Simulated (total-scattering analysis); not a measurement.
# Liquid LiCl: neutron diffraction with two isotopes of Cl

600 atoms of liquid LiCl at 1200 K were simulated by classical molecular dynamics, Lennard-Jones and Coulomb ion parameters for SPC/E (Joung and Cheatham, J. Phys. Chem. B 112, 9020 (2008)), full charges. The density is 1.21 g/cm³. All curves are averages over 8.0 ps. How it was made: 600 atoms placed at random at 1.3 g/cm³, melted at 1800 K for 8 ps, cooled at 100 K/ps. Whether it lies above its melting point isn't tested. F(Q) was worked out twice from the same atoms, with all Cl as ³⁵Cl and as ³⁷Cl.

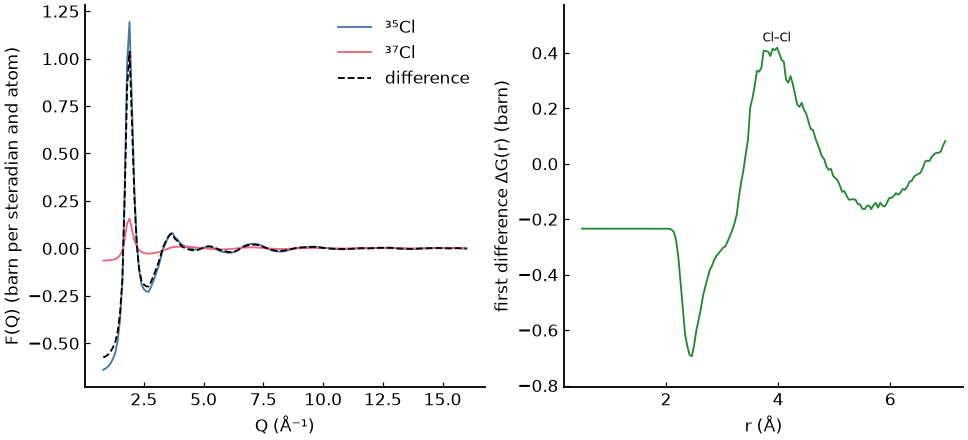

³⁵Cl scatters neutrons with a length of 11.70 fm, ³⁷Cl with 3.08 fm. All other atoms scatter as before, so in the difference of the two F(Q) every pair without Cl cancels. The right panel shows the same difference by distance, taken straight from the pair functions: a peak at 3.97 Å for Cl–Cl.

Cost of the run (LAMMPS, dynamics of 29114 steps in all, LiCl, 600 atoms): 54 s of wall time on 1 thread of Arm Neoverse V2, shared host.
